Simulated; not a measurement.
## Charge state 0 of Ga_i (6-fold void) in AlGaN2 (P3m1)

How does the lattice of AlGaN2 (P3m1) respond to Ga_i (6-fold void) at charge 0, and which states lie at the filling edge? The model is a cell of 72 host atoms with 1 Ga put in.

Calculated with an electronic-structure code; plane-wave PAW DFT, PBEsol; relaxation and single points of a defect supercell.

### 1. The starting structure

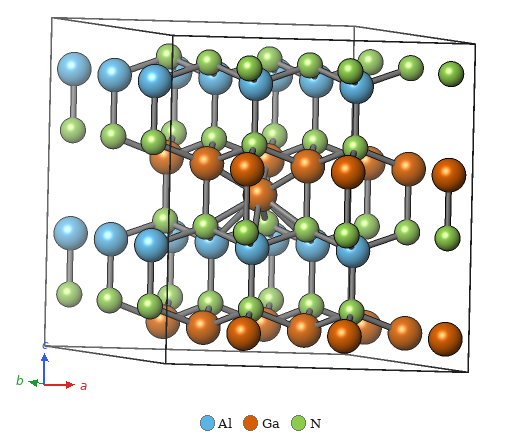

The cell as given, slightly off an axis (aluminium blue, gallium orange, nitrogen green). Bonds to atoms that aren't drawn are left out.

The cell holds 73 atoms: 18 Al, 19 Ga and 36 N. Its edges and angles: a = 9.440 Å, b = 9.440 Å, c = 10.193 Å, α = 90.0°, β = 90.0°, γ = 120.0°. It derives from AlGaN2 (space group P3m1). Nearest the centre at fractional (0.111, 0.222, 0.152): Ga73 at 0.00 Å, N51 at 2.06 Å, N3 at 2.06 Å, N11 at 2.06 Å, Ga50 at 2.07 Å, Ga2 at 2.07 Å, Ga10 at 2.07 Å, Al5 at 2.39 Å.

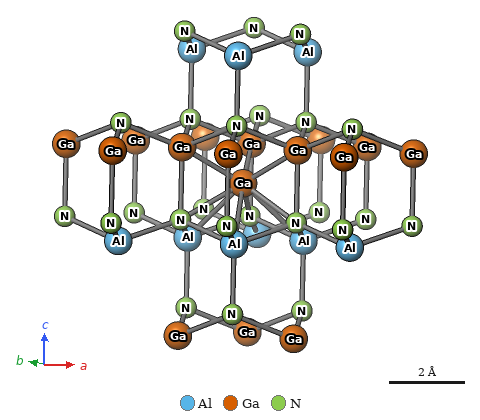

The atoms within 5 Å of the centre.

Structure file:

```xyz
73
Lattice="9.4401 0.0000 0.0000 -4.7200 8.1753 0.0000 0.0000 0.0000 10.1926" Properties=species:S:1:pos:R:3 pbc="T T T"
Al    0.0000    0.0000    5.0939
Ga    1.5733    0.9084    2.5339
N     1.5733    0.9084    0.5736
N     0.0000    0.0000    3.1959
Al    0.0000    0.0000   10.1902
Ga    1.5733    0.9084    7.6302
N     1.5733    0.9084    5.6700
N     0.0000    0.0000    8.2923
Al   -1.5733    2.7251    5.0939
Ga    0.0000    3.6335    2.5339
N     0.0000    3.6335    0.5736
N    -1.5733    2.7251    3.1959
Al   -1.5733    2.7251   10.1902
Ga    0.0000    3.6335    7.6302
N     0.0000    3.6335    5.6700
N    -1.5733    2.7251    8.2923
Al   -3.1467    5.4502    5.0939
Ga   -1.5733    6.3586    2.5339
N    -1.5733    6.3586    0.5736
N    -3.1467    5.4502    3.1959
Al   -3.1467    5.4502   10.1902
Ga   -1.5733    6.3586    7.6302
N    -1.5733    6.3586    5.6700
N    -3.1467    5.4502    8.2923
Al    3.1467    0.0000    5.0939
Ga    4.7200    0.9084    2.5339
N     4.7200    0.9084    0.5736
N     3.1467    0.0000    3.1959
Al    3.1467    0.0000   10.1902
Ga    4.7200    0.9084    7.6302
N     4.7200    0.9084    5.6700
N     3.1467    0.0000    8.2923
Al    1.5733    2.7251    5.0939
Ga    3.1467    3.6335    2.5339
N     3.1467    3.6335    0.5736
N     1.5733    2.7251    3.1959
Al    1.5733    2.7251   10.1902
Ga    3.1467    3.6335    7.6302
N     3.1467    3.6335    5.6700
N     1.5733    2.7251    8.2923
Al    0.0000    5.4502    5.0939
Ga    1.5733    6.3586    2.5339
N     1.5733    6.3586    0.5736
N     0.0000    5.4502    3.1959
Al    0.0000    5.4502   10.1902
Ga    1.5733    6.3586    7.6302
N     1.5733    6.3586    5.6700
N     0.0000    5.4502    8.2923
Al    6.2934    0.0000    5.0939
Ga    7.8667    0.9084    2.5339
N     7.8667    0.9084    0.5736
N     6.2934    0.0000    3.1959
Al    6.2934    0.0000   10.1902
Ga    7.8667    0.9084    7.6302
N     7.8667    0.9084    5.6700
N     6.2934    0.0000    8.2923
Al    4.7200    2.7251    5.0939
Ga    6.2934    3.6335    2.5339
N     6.2934    3.6335    0.5736
N     4.7200    2.7251    3.1959
Al    4.7200    2.7251   10.1902
Ga    6.2934    3.6335    7.6302
N     6.2934    3.6335    5.6700
N     4.7200    2.7251    8.2923
Al    3.1467    5.4502    5.0939
Ga    4.7200    6.3586    2.5339
N     4.7200    6.3586    0.5736
N     3.1467    5.4502    3.1959
Al    3.1467    5.4502   10.1902
Ga    4.7200    6.3586    7.6302
N     4.7200    6.3586    5.6700
N     3.1467    5.4502    8.2923
Ga    0.0000    1.8167    1.5518
```

Known beforehand: the electronic dielectric constant, (5.11, 5.11, 5.28), and the static one, (9.11, 9.11, 10.27), from a response run on this crystal (DFPT, PBEsol) at that run's own cell.

The cell's shortest repeat is 9.4 Å.

The total moment is held at 1 μB.

### 2. Relaxation, PBEsol

Random displacements of about 0.05 Å break the site symmetry at the start, so that the relaxation can reach a distorted minimum if there is one. Forces are taken at one point at (¼, ¼, ¼). The electron count is odd, so at least one spin is unpaired; this run locks the moment at 1 μB.

q0_M1.relax/input.yaml reads:

```yaml
crystal:
  lattice:
    - [3.14668549, 0.0, 0.0]
    - [-1.57334275, 2.72510957, 0.0]
    - [0.0, 0.0, 5.09631801]
  atoms:
    - { symbol: Al, position: [0.0, 0.0, 0.99952902] }
    - { symbol: Ga, position: [0.66666667, 0.33333333, 0.4972043] }
    - { symbol: "N", position: [0.66666667, 0.33333333, 0.11255905] }
    - { symbol: "N", position: [0.0, 0.0, 0.62710764] }
  supercell: [3, 3, 2]
  defects:
    - { interstitial: { symbol: Ga, position: [0.111111, 0.222222, 0.152244] } }
basis:
  ecutwfc: 420
  xc_grid: 2
hamiltonian:
  xc: pbesol
kpoints:
  mp_grid: { grid: [1, 1, 1], shift: [0.25, 0.25, 0.25] }
magnetization:
  spin_polarized: true
  initial_magnetization: 1
  spin_locking: { lock_magnetization: hard }
scf:
  occupations: { method: fixed }
  max_iter: 80
output:
  forces: true
  charged_corrections: { epsilon: [5.11, 5.11, 5.28], static_epsilon: [9.11, 9.11, 10.27] }
relax:
  f_tol: 0.02
  max_steps: 80
  random_displacement: { amplitude: 0.05, seed: 456 }
checkpoint:
  write: "../q0_M1.relax.run"
  compress: false
  write_wavefunctions: true
  write_every: 100000
```

The run is started by

```console
dft run input.yaml --threads 4 --pin off --max-ram 7536MiB --backend cpu --events-out ev --progress --plain --runs-dir out
```

Numbers of over 12 decimals in the logs are rounded to 6 here.

Output:

```text
[... repeated set-up lines and file paths are left out, and long positions are rounded to six places ...]
Engine: dft, aarch64-unknown-linux-gnu
Pseudopotentials: kind: paw
Pseudopotential: Al, paw, valence charge 3, recommended cutoff 420 eV (normal), Al.paw
Pseudopotential: Ga, paw, valence charge 13, recommended cutoff 420 eV (normal), Ga.paw
Pseudopotential: N, paw, valence charge 5, recommended cutoff 420 eV (normal), N.paw
Functional definition: PBEsol
  exchange = pbesol_x
  correlation = pbesol_c
Crystal: 73 atoms, lattice volume = 786.622 Å³
Basis set: ecut = 420 eV, 15335 PW (Γ), exchange–correlation on 128×128×144 points (8 copies of the dense FFT grid, shifted against one another)
Bands: 314, of which v1, the nominal top of the filled ones, is band 241 counted from 1 (240 counted from 0)
Symmetry: 1 space group operations
k-points: 1
Non-local potential: Al, projectors of the file, l = 0: 2, l = 1: 2, l = 2: 1
Non-local potential: Ga, projectors of the file, l = 0: 2, l = 1: 2, l = 2: 3, l = 3: 1
Non-local potential: N, projectors of the file, l = 0: 2, l = 1: 2, l = 2: 1
PAW form: soft (Blöchl's): semilocal exchange-correlation on the pseudo side does not see the compensation charge
PAW frozen core: Al, regenerated for the run's functional, and the local potential with it (the file was generated under x = pbe(κ = 0.804, μ = 0.219515), c = pbe(β = 0.066725))
PAW frozen core: Ga, regenerated for the run's functional, and the local potential with it (the file was generated under x = pbe(κ = 0.804, μ = 0.219515), c = pbe(β = 0.066725))
PAW frozen core: N, regenerated for the run's functional, and the local potential with it (the file was generated under x = pbe(κ = 0.804, μ = 0.219515), c = pbe(β = 0.066725))
PAW one-centre angular grid: Al, 110 points (default); XC on 64 Gauss nodes
PAW one-centre angular grid: Ga, 590 points (default); XC on 64 Gauss nodes
PAW one-centre angular grid: N, 110 points (default); XC on 64 Gauss nodes
Initial density: superposition of atomic densities (chi_scale 0.1, normalization cell, long waves kept (reshape's long-wave potential 0.31 eV rms))
Starting moments: Σ|m| = 1 μB on 73 of 73 sites
Initial wavefunctions: pseudopotential atomic-orbital guess
Functional: x = pbesol(κ = 0.804, μ = 0.123457), c = pbesol(β = 0.046)
SCF iter   1: F=—  HF=-94280.638727 eV  |F-HF|=—  |Δ(HF+E_count)|=         —  Δρ=5.63e-2 (↑5.60e-2 ↓5.63e-2)  dr2=1.11e2  dr2_m=8.42e-2  M=1.000 μB ∫|m|=1.017 μB  β_m=0.30  ethr=3.10e-3  ⟨swp⟩=4.0  Hψ=2062  notcnv=0  defer=140
preconditioner: auto → Resta (q_TF=auto, 2.514 Å⁻¹)  ε∞=4.1  [insulator: Δε(μ)=0.146 eV  Ē_g=16.570 eV  n_scr=212 (ndim 8)  ℏωp=29.0 eV  f_vac=0.000  ε∞_Penn≈4.1]
spin=Collinear: Resta preconditioning applied to the charge; magnetization (m = ρ↑ − ρ↓) channel mixes plain (no charge-response kernel on spin).
SCF iter   2: F=—  HF=-94257.015492 eV  |F-HF|=—  |Δ(HF+E_count)|=    2.36e1  Δρ=3.15e-2 (↑3.09e-2 ↓3.15e-2)  dr2=3.33e1  dr2_m=2.80e-2  M=1.000 μB ∫|m|=1.014 μB  β_m=0.46  ethr=3.10e-3  ⟨swp⟩=3.0  Hψ=1142  notcnv=0  defer=140
SCF iter   3: F=—  HF=-94247.601780 eV  |F-HF|=—  |Δ(HF+E_count)|=    9.41e0  Δρ=1.13e-2 (↑1.10e-2 ↓1.13e-2)  dr2=2.57e0  dr2_m=5.74e-3  M=1.000 μB ∫|m|=1.041 μB  β_m=0.66  ethr=3.10e-3  ⟨swp⟩=3.0  Hψ=943  notcnv=0  defer=139
SCF iter   4: F=—  HF=-94246.983133 eV  |F-HF|=—  |Δ(HF+E_count)|=   6.19e-1  Δρ=2.75e-3 (↑2.75e-3 ↓2.39e-3)  dr2=2.16e-1  dr2_m=1.55e-3  M=1.000 μB ∫|m|=1.050 μB  β_m=0.66  ethr=5.34e-4  ⟨swp⟩=3.0  Hψ=1129  notcnv=0  defer=142
SCF iter   5: F=—  HF=-94246.973302 eV  |F-HF|=—  |Δ(HF+E_count)|=   9.83e-3  Δρ=1.09e-3 (↑1.09e-3 ↓1.07e-3)  dr2=2.91e-2  dr2_m=1.22e-4  M=1.000 μB ∫|m|=1.054 μB  β_m=0.70  ethr=4.49e-5  ⟨swp⟩=3.0  Hψ=982  notcnv=0  defer=143
SCF iter   6: F=—  HF=-94246.976682 eV  |F-HF|=—  |Δ(HF+E_count)|=   3.38e-3  Δρ=4.37e-4 (↑4.37e-4 ↓3.87e-4)  dr2=4.56e-3  dr2_m=7.69e-5  M=1.000 μB ∫|m|=1.057 μB  β_m=0.75  ethr=6.04e-6  ⟨swp⟩=2.5  Hψ=980  notcnv=0  defer=143
SCF iter   7: F=—  HF=-94246.978056 eV  |F-HF|=—  |Δ(HF+E_count)|=   1.37e-3  Δρ=1.55e-4 (↑1.53e-4 ↓1.55e-4)  dr2=7.44e-4  dr2_m=3.35e-6  M=1.000 μB ∫|m|=1.059 μB  β_m=0.67  ethr=9.48e-7  ⟨swp⟩=2.0  Hψ=1111  notcnv=0  defer=143
SCF iter   8: F=—  HF=-94246.977985 eV  |F-HF|=—  |Δ(HF+E_count)|=   7.09e-5  Δρ=4.94e-5 (↑4.94e-5 ↓4.52e-5)  dr2=6.09e-5  dr2_m=1.67e-6  M=1.000 μB ∫|m|=1.060 μB  β_m=0.81  ethr=1.55e-7  ⟨swp⟩=2.0  Hψ=974  notcnv=0  defer=143
SCF iter   9: F=—  HF=-94246.978018 eV  |F-HF|=—  |Δ(HF+E_count)|=   3.30e-5  Δρ=2.06e-5 (↑2.06e-5 ↓2.00e-5)  dr2=1.27e-5  dr2_m=1.30e-7  M=1.000 μB ∫|m|=1.060 μB  β_m=0.75  ethr=2.08e-9  ⟨swp⟩=4.0  Hψ=2077  notcnv=0
SCF iter  10: F=-94246.978015 eV  HF=-94246.978018 eV  |F-HF|=3.15e-6  |Δ(HF+E_count)|=   3.02e-7  Δρ=9.47e-6 (↑9.29e-6 ↓9.47e-6)  dr2=2.63e-6  dr2_m=1.06e-8  M=1.000 μB ∫|m|=1.060 μB  ethr=2.08e-9  ⟨swp⟩=4.0  Hψ=2075  notcnv=0
SCF 1 converged in 10 iterations: F = -94246.978015 eV  dr2 = 2.63e-6
  greatest PAW one-centre occupation: 0.997 electrons in one spin orbital (limit 2), on the Ga atom at site 72 (counted from 0), in its partial waves of l = 2
relax step   1: F+E_penalty+E_count = -94246.97801496 eV  Δ(F+E_penalty+E_count) = +0.000e0 eV  max|allowed force component| = 6.639e0 eV/Å  Δτ_max = 0.0000 Å  (10 SCF iters, dr2 threshold 1.00e-5 eV, accepted)
[... the SCF cycles and remarks between the steps are left out from here to the last step ...]
relax step   2: F+E_penalty+E_count = -94251.07525302 eV  Δ(F+E_penalty+E_count) = -4.097e0 eV  max|allowed force component| = 2.194e0 eV/Å  Δτ_max = 0.1398 Å  (7 SCF iters, dr2 threshold 1.00e-4 eV, accepted)
relax step   3: F+E_penalty+E_count = -94252.91274223 eV  Δ(F+E_penalty+E_count) = -1.837e0 eV  max|allowed force component| = 1.543e0 eV/Å  Δτ_max = 0.2000 Å  (7 SCF iters, dr2 threshold 1.00e-4 eV, accepted)
relax step   4: F+E_penalty+E_count = -94253.38791574 eV  Δ(F+E_penalty+E_count) = -4.752e-1 eV  max|allowed force component| = 6.528e-1 eV/Å  Δτ_max = 0.2000 Å  (7 SCF iters, dr2 threshold 1.00e-4 eV, accepted)
relax step   5: F+E_penalty+E_count = -94253.62618449 eV  Δ(F+E_penalty+E_count) = -2.383e-1 eV  max|allowed force component| = 4.349e-1 eV/Å  Δτ_max = 0.2000 Å  (7 SCF iters, dr2 threshold 7.63e-5 eV, accepted)
relax step   6: F+E_penalty+E_count = -94253.66403352 eV  Δ(F+E_penalty+E_count) = -3.785e-2 eV  max|allowed force component| = 6.735e-1 eV/Å  Δτ_max = 0.2000 Å  (6 SCF iters, dr2 threshold 3.39e-5 eV, accepted)
relax step   7: F+E_penalty+E_count = -94253.72323931 eV  Δ(F+E_penalty+E_count) = -5.921e-2 eV  max|allowed force component| = 2.524e-1 eV/Å  Δτ_max = 0.1511 Å  (5 SCF iters, dr2 threshold 1.00e-4 eV, accepted)
relax step   8: F+E_penalty+E_count = -94253.74716406 eV  Δ(F+E_penalty+E_count) = -2.392e-2 eV  max|allowed force component| = 5.717e-2 eV/Å  Δτ_max = 0.0806 Å  (6 SCF iters, dr2 threshold 8.95e-6 eV, accepted)
relax step   9: F+E_penalty+E_count = -94253.74859666 eV  Δ(F+E_penalty+E_count) = -1.433e-3 eV  max|allowed force component| = 5.866e-2 eV/Å  Δτ_max = 0.0163 Å  (7 SCF iters, accepted)
relax step  10: F+E_penalty+E_count = -94253.74913600 eV  Δ(F+E_penalty+E_count) = -5.393e-4 eV  max|allowed force component| = 4.355e-2 eV/Å  Δτ_max = 0.0069 Å  (6 SCF iters, accepted)
relax step  11: F+E_penalty+E_count = -94253.74941768 eV  Δ(F+E_penalty+E_count) = -2.817e-4 eV  max|allowed force component| = 5.690e-3 eV/Å  Δτ_max = 0.0040 Å  (5 SCF iters, dr2 threshold 1.05e-6 eV, accepted)
iter 1 solved again at ethr=3.31e-11 eV; its pass at ethr=3.10e-3 eV (dr2=1.59e-7 eV) is discarded
SCF iter   1: F=—  HF=-94253.749418 eV  |F-HF|=—  |Δ(HF+E_count)|=         —  Δρ=2.26e-6 (↑2.26e-6 ↓2.22e-6)  dr2=1.60e-7  dr2_m=8.09e-10  M=1.000 μB ∫|m|=1.113 μB  β_m=0.30  ethr=3.31e-11  ⟨swp⟩=1.0  Hψ=1418  notcnv=0  defer=139
SCF iter   2: F=-94253.749418 eV  HF=-94253.749418 eV  |F-HF|=1.39e-8  |Δ(HF+E_count)|=   3.38e-8  Δρ=1.14e-6 (↑1.14e-6 ↓1.07e-6)  dr2=3.91e-8  dr2_m=3.77e-10  M=1.000 μB ∫|m|=1.113 μB  ethr=2.08e-11  ⟨swp⟩=2.0  Hψ=1597  notcnv=0
SCF 12 converged in 2 iterations: F = -94253.749418 eV  dr2 = 3.91e-8
relax step  12: F+E_penalty+E_count = -94253.74941777 eV  Δ(F+E_penalty+E_count) = -8.664e-8 eV  max|allowed force component| = 5.686e-3 eV/Å  Δτ_max = 0.0000 Å  (2 SCF iters, accepted)
NSCF: frozen V_eff on 1 k-points
the band table was solved once a step of the walk had ended and its energy, with any forces and stress, was formed, with the checks that follow a solve (2730 applications of the Hamiltonian). They found nothing against the state; [...]
SCF converged after 2 iterations
Magnetization: 1.0000 μB (241.0000 up, 240.0000 down)
Absolute magnetization: 1.1059 μB (∫|ρ↑−ρ↓|, with the PAW one-centre terms)
Spin contamination: 0.0023 ħ² per cell (⟨S²⟩ above its minimum at these occupations)
Per-site moments (μB) at R_I (Å): [(0.00141952, 0.764512), (-0.000328902, 0.790279), (-0.00234309, 0.805859), [... 70 left out ...]
Free energy (F): -94253.749418 eV
Harris-Foulkes:  -94253.749418 eV  (|F-HF|=1.39e-8)
Internal energy: -94253.749418 eV  (E = F + TS)
E sigma→0 (E₀):  -94253.749418 eV
Fermi energy:    11.805695 (↑ 11.805695, ↓ 10.474857) eV
--- Per-component energies (eV) ---
  E_band       = 78.942160
  E_kinetic    = 7443.074170
  E_local      = -47908.139807  (includes V_loc(G=0)·N_el)
  E_nonlocal   = 9988.497460
  E_hartree    = 21829.170764
  E_xc         = -4194.121289
  E_vxc        = -4420.813719  (∫ρ·V_xc dr)
  E_paw        = -49707.553277  (= ΣΔE_a)
  E_vpaw       = -8682.017024  (= ΣTr[D̂ρ^β])
  E_aug_tail   = 0.001828  (compensation charges beyond the density's cutoff)
  E_ewald      = -31722.431905
  E_core_change = 17.752639  (= ΣΔE_core)
  E_smearing   = -0.000000  (= −TS)
  E_closure    = 0.000000  (closes the sum)
  Σ components = -94253.749418   (vs F -94253.749418, Δ=0.00e0)
--- Forces (eV/Å), atoms counted from 1 ---
  atom   1  Al    -0.00005479    -0.00029089     0.00194241
  atom   2  Ga     0.00525933    -0.00270815     0.00045561
  atom   3  N     -0.00381275     0.00333530     0.00185242
  [... 1 atom left out ...]
  atom   5  Al     0.00161762    -0.00091062    -0.00258377
  [... 4 atoms left out ...]
  atom  10  Ga    -0.00301102     0.00158408    -0.00000905
  atom  11  N     -0.00311169     0.00089603     0.00277706
  [... 1 atom left out ...]
  atom  13  Al     0.00075144     0.00093342    -0.00464313
  [... 23 atoms left out ...]
  atom  37  Al     0.00379875    -0.00196481    -0.00120914
  [... 12 atoms left out ...]
  atom  50  Ga     0.00134313     0.00438977     0.00369436
  atom  51  N     -0.00059313     0.00119314     0.00407829
  [... 21 atoms left out ...]
  atom  73  Ga     0.00153072     0.00092607     0.00180709
  max |Σ_I F_I| component: 5.51e-5 eV/Å
--- Band table (eV) ---
  k-point 0 ↑: bands = ["-6.8709", "-6.6250", "-6.5897", "-6.5027", [... 306 left out ...] "18.0052", "18.0312", "18.0628", "18.1183"]
  k-point 0 ↓: bands = ["-6.8568", "-6.6105", "-6.5836", "-6.4879", [... 306 left out ...] "18.0249", "18.0503", "18.0757", "18.1362"]
--- Relaxed structure (12 steps of the walk, 12 accepted, 0 SCFs on fresh bases) ---
  F+E_penalty+E_count = -94253.74941777 eV   max|allowed force component| = 5.686e-3 eV/Å
  atoms:
    - { symbol: Al, position: [0.002498, -0.005742, 0.512377] }
    - { symbol: Ga, position: [0.224024, 0.109845, 0.259752] }
    - { symbol: N, position: [0.218930, 0.114708, 0.055144] }
    [... 1 atom left out ...]
    - { symbol: Al, position: [-0.004901, -0.009136, 0.985135] }
    [... 4 atoms left out ...]
    - { symbol: Ga, position: [0.221321, 0.439374, 0.292912] }
    - { symbol: N, position: [0.210152, 0.436448, 0.005558] }
    [... 1 atom left out ...]
    - { symbol: Al, position: [-0.012823, 0.346009, 0.957506] }
    [... 23 atoms left out ...]
    - { symbol: Al, position: [0.342615, 0.338441, 0.985135] }
    [... 12 atoms left out ...]
    - { symbol: Ga, position: [0.894127, 0.112221, 0.292844] }
    - { symbol: N, position: [0.896827, 0.122914, 0.005488] }
    [... 21 atoms left out ...]
    - { symbol: Ga, position: [0.087661, 0.245878, 0.129739] }
```

Elapsed: 4.7 min, on 4 threads of Arm Neoverse V1, shared host; peak memory 2.8 GiB; 18 min of CPU time.

Step by step:

| step | energy less that of the first step (eV) | largest force component (eV/Å) |
| --- | --- | --- |
| 1 | 0.0000 | 6.6392 |
| 2 | -4.0972 | 2.1943 |
| 3 | -5.9347 | 1.5426 |
| 4 | -6.4099 | 0.6528 |
| 5 | -6.6482 | 0.4349 |
| 6 | -6.6860 | 0.6735 |
| 7 | -6.7452 | 0.2524 |
| 8 | -6.7691 | 0.0572 |
| 9 | -6.7706 | 0.0587 |
| 10 | -6.7711 | 0.0435 |
| 11 | -6.7714 | 0.0057 |
| 12 | -6.7714 | 0.0057 |

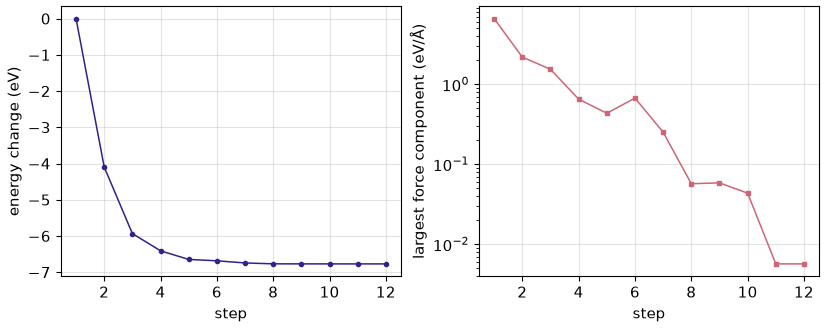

Energy and largest force along the relaxation.

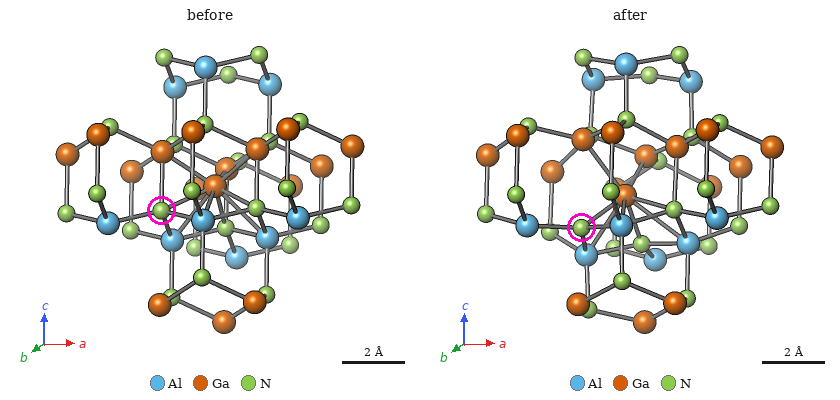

Before and after: the atoms that start within 5 Å of the centre. N51, which moves most, is ringed if it is among them.

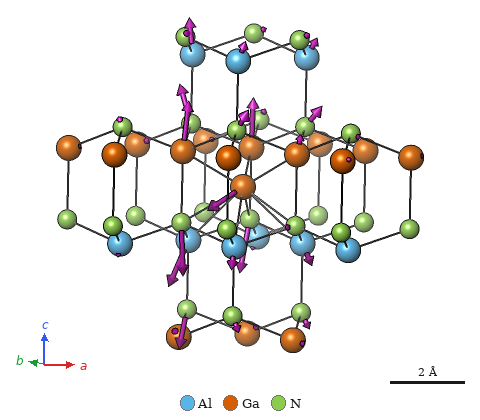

Displacements in the relaxation from the typed sites near the centre, exaggerated, the mean shift taken out; the longest in the cell stands for 0.53 Å.

The atoms that moved most (Å, from the sites as typed, ahead of the random displacement, the mean shift of all atoms taken out):

| atom | dx | dy | dz | length |
| --- | --- | --- | --- | --- |
| N51 | 0.017 | 0.097 | -0.518 | 0.527 |
| N11 | -0.078 | -0.065 | -0.517 | 0.527 |
| Al13 | -0.183 | 0.104 | -0.431 | 0.480 |
| Ga10 | 0.013 | -0.041 | 0.451 | 0.453 |
| Ga50 | 0.042 | 0.009 | 0.451 | 0.453 |
| Ga73 | -0.335 | 0.194 | -0.230 | 0.450 |
| N12 | -0.119 | 0.066 | 0.356 | 0.381 |
| N16 | -0.068 | 0.039 | -0.365 | 0.374 |

The largest force component ends at 0.0057 eV/Å, within the tolerance of 0.02 eV/Å. The energy fell by 6.77 eV, counted from the randomly displaced start.

Neighbours of Ga73 at the end:

| atom | distance (Å) |
| --- | --- |
| N11 | 2.024 |
| N51 | 2.026 |
| N3 | 2.276 |
| Ga50 | 2.321 |
| Ga10 | 2.322 |
| Al13 | 2.402 |
| Al37 | 2.574 |
| Al5 | 2.574 |
| Ga2 | 2.591 |

(Continued in part 2 of 2.)

[Logs are printed without paths, hosts, clocks, repeated set-up lines and the standing remarks that a program may print on its own settings, such as how far it seeks lower states.]

[Hosts, paths, dates, database ids (printed as entryN), source tags and the programs' standing remarks are cut or masked in the printed files.]

[A defect's name tells the site on which it was built; relaxed atoms can leave that site.]

[For some hosts the program warned that the k-mesh of the response run may be too coarse for force constants and the static dielectric constant; such warnings are not shown here.]
